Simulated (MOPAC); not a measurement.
# C3H5N (isocyanoethane): PM6-ORG

Aim: the adiabatic ionisation energy of C3H5N (isocyanoethane) at PM6-ORG, from 2 runs. 

Program for the calculation: MOPAC 23.2.5.

3 further runs of the same task are left out: 1 that didn't finish, 2 set aside as unsound or not needed.

**The experiment to reproduce.**

CRC Handbook of Chemistry and Physics quotes, for the gas at 298.15 K: heat of formation 33.9 kcal/mol.

The runs below are set against these values where they give the same quantity.

### Step 1. The system as given

C3H5N has 9 atoms, charge 0, and is taken as a singlet. SMILES: `[C-]#[N+]CC`. All atoms were displaced at random from a relaxed shape. The run starts from this shape.

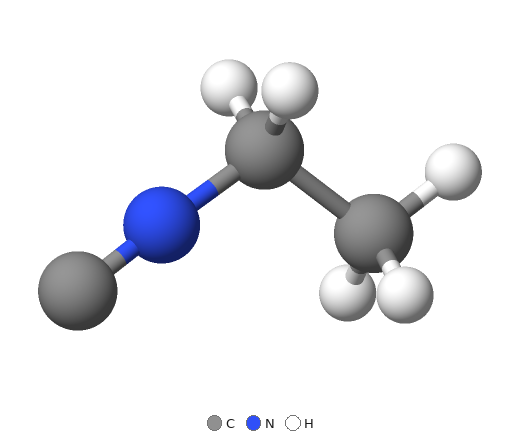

The structure, seen from a chosen angle (carbon grey, nitrogen blue, hydrogen white).

### Step 2. A geometry optimisation at PM6-ORG

Input file job.mop:

```
PM6-ORG GNORM=0.02 MULLIK DISP GRADIENTS CHARGE=0 CYCLES=300 EF AUX(PRECISION=9) THREADS=1
C3H5N

C 1.194612 1 0.047176 1 -2.253800 1
N 0.842040 1 0.262506 1 -1.157055 1
C 0.381334 1 0.495248 1 0.141405 1
C -0.706563 1 -0.502368 1 0.500141 1
H 1.273925 1 0.379582 1 0.821300 1
H 0.034814 1 1.524120 1 0.177808 1
H -0.361346 1 -1.521136 1 0.449023 1
H -1.553363 1 -0.395669 1 -0.189628 1
H -1.060906 1 -0.280672 1 1.512626 1
```

The run is started by

```bash
mopac job.mop
```

job.out:

```text
MOPAC v23.2.5
PM6-ORG CALCULATION RESULTS
[...]
 *  GNORM      - EXIT WHEN GRADIENT NORM DROPS BELOW 0.020
[...]
           Empirical Formula: C3 H5 N  =     9 atoms
      MOLECULAR POINT GROUP   :   Cs
[...]
 CYCLE:     1 TIME:   0.000 TIME LEFT:  2.00D  GRAD.:    64.746 HEAT:  45.67811
[...]
 CYCLE:    50 TIME:   0.000 TIME LEFT:  2.00D  GRAD.:     0.029 HEAT:  43.82468
[...]
     SCF FIELD WAS ACHIEVED
[...]
                              SUM =         43.82468 KCAL/MOL = FINAL HEAT OF FORMATION
          TOTAL ENERGY            =       -609.01660 EV
          ELECTRONIC ENERGY       =      -1922.38906 EV
          CORE-CORE REPULSION     =       1313.37246 EV
          COSMO AREA              =        105.05 SQUARE ANGSTROMS
          COSMO VOLUME            =         87.75 CUBIC ANGSTROMS
          GRADIENT NORM           =          0.02925          =       0.00975 PER ATOM
          IONIZATION POTENTIAL    =         10.898354 EV
          HOMO LUMO ENERGIES (EV) =        -10.898  2.201
          NO. OF FILLED LEVELS    =         11
          MOLECULAR WEIGHT        =         55.0792         POINT GROUP:  Cs
[...]
                             CARTESIAN COORDINATES
   1    C        1.205326983     0.041833015    -2.270389273
   2    N        0.848561666     0.258006803    -1.181606136
   3    C        0.398421399     0.500065775     0.138461071
   4    C       -0.716021822    -0.495171085     0.504429822
   5    H        1.240580795     0.402372340     0.864473659
   6    H        0.015328273     1.543722030     0.237511061
   7    H       -0.366174377    -1.532342630     0.453303327
   8    H       -1.577853321    -0.402918476    -0.165932089
   9    H       -1.066392645    -0.310867161     1.525920970
           Empirical Formula: C3 H5 N  =     9 atoms
      MOLECULAR POINT GROUP   :   Cs
[...]
              NET ATOMIC CHARGES AND DIPOLE CONTRIBUTIONS
  ATOM NO.   TYPE          CHARGE      No. of ELECS.   s-Pop       p-Pop
    1          C           0.157510        3.8425     1.70513     2.13736
    2          N          -0.422688        5.4227     1.62415     3.79854
    3          C           0.128148        3.8719     0.99156     2.88029
    4          C          -0.184562        4.1846     0.98724     3.19732
    5          H           0.059943        0.9401     0.94006
    6          H           0.059949        0.9401     0.94005
    7          H           0.067274        0.9327     0.93273
    8          H           0.067256        0.9327     0.93274
    9          H           0.067170        0.9328     0.93283
 DIPOLE           X         Y         Z       TOTAL
 POINT-CHG.    -0.541     0.089     1.222     1.339
 HYBRID        -0.534     0.292     1.572     1.685
 SUM           -1.075     0.381     2.794     3.017
[...]
 * JOB ENDED NORMALLY *
[...]
```

It took 0.14 s on 1 thread of Arm Neoverse V2, shared host.

Steps, from the record of the run:

```
step  energy from the first frame kept (eV)  largest force (eV/Å)
   0                                 0.0000                1.9701
   2                                -0.0526                0.4310
   4                                -0.0751                0.3813
   6                                -0.0794                0.1452
   8                                -0.0799                0.1837
  10                                -0.0802                0.0317
  12                                -0.0803                0.0090
  14                                -0.0803                0.0068
  16                                -0.0803                0.0028
  18                                -0.0803                0.0033
  20                                -0.0803                0.0034
  22                                -0.0804                0.0048
  24                                -0.0804                0.0024
  26                                -0.0804                0.0050
  28                                -0.0804                0.0041
  30                                -0.0804                0.0023
  32                                -0.0804                0.0016
  34                                -0.0804                0.0017
  36                                -0.0804                0.0011
  38                                -0.0804                0.0012
  40                                -0.0804                0.0012
  42                                -0.0804                0.0010
  44                                -0.0804                0.0015
  46                                -0.0804                0.0011
  48                                -0.0804                0.0010
  49                                -0.0804                0.0011
```

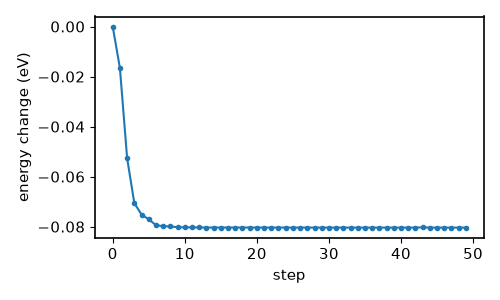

Energy along the run.

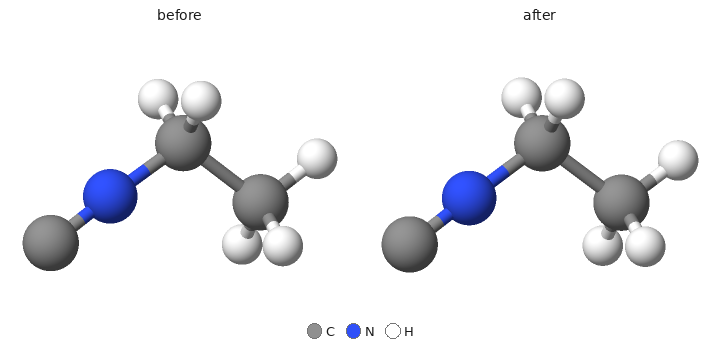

Before and after, at one scale.

After the run. Bond lengths: C1–N2 1.166 Å, N2–C3 1.416 Å, C3–C4 1.538 Å, C3–H5 1.116 Å, C3–H6 1.116 Å, C4–H7 1.096 Å, C4–H8 1.096 Å, C4–H9 1.096 Å. Some angles: C1–N2–C3 178.9°, N2–C3–C4 110.0°, N2–C3–H5 110.6°, N2–C3–H6 110.6°, C4–C3–H5 109.6°, C4–C3–H6 109.6°, C3–C4–H7 111.7°, C3–C4–H8 111.7°, C3–C4–H9 110.2°, H5–C3–H6 106.4°.

### Step 3. The doublet cation: a structure relaxation at PM6-ORG

Input file run.mop:

```
DOUBLET DISP GNORM=0.05 UHF CHARGE=1 CYCLES=300 PM6-ORG AUX(PRECISION=6) THREADS=1
optimise of C3H5N

C      1.205327 +1     0.041833 +1    -2.270389 +1
N      0.848562 +1     0.258007 +1    -1.181606 +1
C      0.398421 +1     0.500066 +1     0.138461 +1
C     -0.716022 +1    -0.495171 +1     0.504430 +1
H      1.240581 +1     0.402372 +1     0.864474 +1
H      0.015328 +1     1.543722 +1     0.237511 +1
H     -0.366174 +1    -1.532343 +1     0.453303 +1
H     -1.577853 +1    -0.402918 +1    -0.165932 +1
H     -1.066393 +1    -0.310867 +1     1.525921 +1
```

The run is started by

```bash
mopac run.mop
```

run.out:

```text
MOPAC v23.2.5
PM6-ORG CALCULATION RESULTS
[...]
 *  GNORM      - EXIT WHEN GRADIENT NORM DROPS BELOW 0.050
[...]
           Empirical Formula: C3 H5 N  =     9 atoms
      MOLECULAR POINT GROUP   :   Cs
[...]
 CYCLE:     1 TIME:   0.008 TIME LEFT:  2.00D  GRAD.:    99.381 HEAT:  268.7518
[...]
 CYCLE:    25 TIME:   0.000 TIME LEFT:  2.00D  GRAD.:     0.047 HEAT:  267.6086
[...]
     SCF FIELD WAS ACHIEVED
[...]
                              SUM =        267.60861 KCAL/MOL = FINAL HEAT OF FORMATION
          TOTAL ENERGY            =       -599.30571 EV
          ELECTRONIC ENERGY       =      -1913.90004 EV
          CORE-CORE REPULSION     =       1314.59433 EV
          COSMO AREA              =        105.26 SQUARE ANGSTROMS
          COSMO VOLUME            =         87.88 CUBIC ANGSTROMS
          GRADIENT NORM           =          0.04689          =       0.01563 PER ATOM
          IONIZATION POTENTIAL    =         17.964362 EV
          ALPHA SOMO LUMO (EV)    =        -18.092 -5.556
          BETA  SOMO LUMO (EV)    =        -17.964 -8.493
          NO. OF ALPHA ELECTRONS  =         11
          NO. OF BETA  ELECTRONS  =         10
          MOLECULAR WEIGHT        =         55.0792         POINT GROUP:  Cs
[...]
                             CARTESIAN COORDINATES
   1    C        1.199090089     0.044688508    -2.254642516
   2    N        0.852269946     0.259025964    -1.187570777
   3    C        0.393709604     0.499029292     0.146978353
   4    C       -0.713102571    -0.499532427     0.490853522
   5    H        1.261908239     0.395963699     0.853049260
   6    H        0.017991762     1.555823576     0.217007078
   7    H       -0.368554065    -1.542601975     0.470609738
   8    H       -1.593300842    -0.402081922    -0.159381599
   9    H       -1.058662456    -0.302158579     1.519334739
           Empirical Formula: C3 H5 N  =     9 atoms
      MOLECULAR POINT GROUP   :   Cs
[...]
              NET ATOMIC CHARGES AND DIPOLE CONTRIBUTIONS
  ATOM NO.   TYPE          CHARGE      No. of ELECS.   s-Pop       p-Pop
    1          C           0.489133        3.5109     1.10024     2.41063
    2          N           0.042289        4.9577     1.59255     3.36516
    3          C           0.110901        3.8891     1.02500     2.86410
    4          C          -0.187476        4.1875     0.98755     3.19993
    5          H           0.119125        0.8809     0.88088
    6          H           0.119126        0.8809     0.88087
    7          H           0.094055        0.9059     0.90595
    8          H           0.094002        0.9060     0.90600
    9          H           0.118845        0.8812     0.88115
 DIPOLE           X         Y         Z       TOTAL
 POINT-CHG.     1.275     0.602    -1.393     1.982
 HYBRID         0.258     0.042    -0.430     0.503
 SUM            1.533     0.644    -1.822     2.467
[...]
                    (S**2)  =    0.817590
[...]
 * JOB ENDED NORMALLY *
[...]
```

Wall time 0.1 s (1 thread of Arm Neoverse V2, shared host).

The path in brief:

```
step  energy from the first frame kept (eV)  largest force (eV/Å)
   0                                 0.0000                3.1184
   1                                -0.0302                1.7247
   2                                -0.0403                0.5358
   3                                -0.0453                0.5594
   4                                -0.0474                0.2728
   5                                -0.0489                0.2006
   6                                -0.0490                0.1563
   7                                -0.0494                0.1038
   8                                -0.0494                0.0439
   9                                -0.0495                0.0335
  10                                -0.0495                0.0163
  11                                -0.0495                0.0160
  12                                -0.0495                0.0108
  13                                -0.0495                0.0238
  14                                -0.0495                0.0169
  15                                -0.0495                0.0209
  16                                -0.0496                0.0037
  17                                -0.0496                0.0021
  18                                -0.0496                0.0017
  19                                -0.0496                0.0016
  20                                -0.0496                0.0021
  21                                -0.0496                0.0073
  22                                -0.0496                0.0027
  23                                -0.0496                0.0020
  24                                -0.0496                0.0010
```

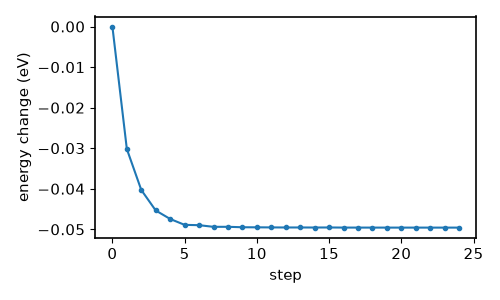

Energy along the run.

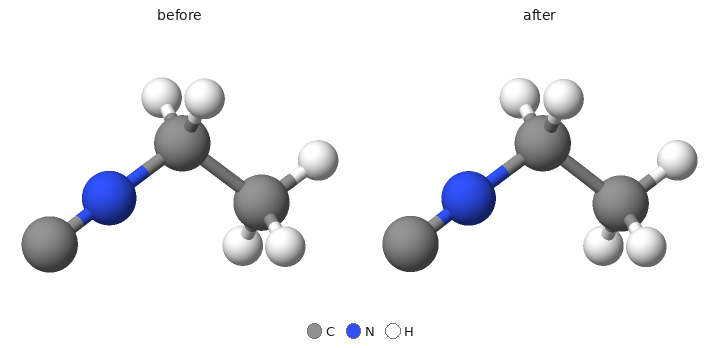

Before and after, at one scale.

After the run. Bond lengths: C1–N2 1.142 Å, N2–C3 1.431 Å, C3–C4 1.530 Å, C3–H5 1.124 Å, C3–H6 1.124 Å, C4–H7 1.099 Å, C4–H8 1.099 Å, C4–H9 1.103 Å. Some angles: C1–N2–C3 178.5°, N2–C3–C4 109.4°, N2–C3–H5 108.8°, N2–C3–H6 108.8°, C4–C3–H5 111.0°, C4–C3–H6 111.0°, C3–C4–H7 112.9°, C3–C4–H8 112.9°, C3–C4–H9 108.6°, H5–C3–H6 107.8°.

### Step 4. Results

Level: PM6-ORG.

| quantity | value |
| --- | --- |
| run 1, PM6-ORG: total energy at the end | -22.38095 Eh |
| run 1, PM6-ORG: dipole moment | 3.02 D |
| run 1, PM6-ORG: HOMO energy | -10.90 eV |
| run 1, PM6-ORG: LUMO energy | 2.20 eV |
| run 1, PM6-ORG: HOMO–LUMO gap | 13.10 eV |
| run 1, PM6-ORG: dispersion energy | -51.07 kJ/mol |
| run 1, PM6-ORG: heat of formation | 43.8 kcal/mol |
| doublet cation: total energy at the end | -22.02408 Eh |
| doublet cation: HOMO energy (over α and β) | -17.96 eV |
| doublet cation: LUMO energy (over α and β) | -8.49 eV |
| doublet cation: dispersion energy | -50.58 kJ/mol |
| doublet cation: heat of formation | 267.6 kcal/mol |
| doublet cation: ⟨S²⟩ | 0.818 |
| adiabatic ionisation energy (to the doublet cation, no zero-point term) | 9.704 eV |

In words: The adiabatic ionisation energy (to the doublet cation, no zero-point term) is 9.70 eV (936 kJ/mol). The optimisation (run 1, PM6-ORG) took 49 steps and changed the energy by -0.080 eV. The measured heat of formation at 298 K is 33.9 kcal/mol (CRC Handbook of Chemistry and Physics); the method is off by +10.0 kcal/mol. The optimisation (doublet cation) took 24 steps and changed the energy by -0.050 eV.
